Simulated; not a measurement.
# Counting the atoms in a cell of GdP

GdP, cubic, space group Fm3̄m (No. 225), a = 5.652 Å. This is the relaxed structure, by PBEsol.

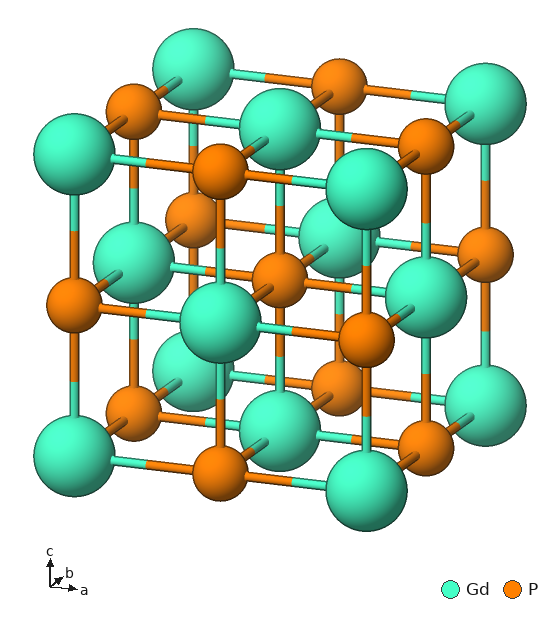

An atom on a face belongs half to this cell, one on an edge a quarter and one at a corner an eighth, since the neighbouring cells share it. That gives:

| element | place | drawn | share of each | atoms |
| --- | --- | --- | --- | --- |
| Gd | at a corner | 8 | 1/8 | 1 |
| Gd | on a face | 6 | 1/2 | 3 |
| P | on an edge | 12 | 1/4 | 3 |
| P | inside | 1 | 1 | 1 |

So the cell holds 4 Gd and 4 P, which is four formula units of GdP.

Its volume is 180.59 Å³ and the atoms in it weigh 752.90 u, so the density is 752.90 × 1.6605 / 180.59 = 6.92 g/cm³.

The structure is taken as given: this run doesn't tell whether it is the form that the compound takes at room conditions.

Run time: 44 s on 1 thread of Arm Neoverse V1, shared host (cell relaxation, PBEsol, spin-polarised, GdP, 2 atoms, k-mesh 12×12×12, cutoff 420 eV).
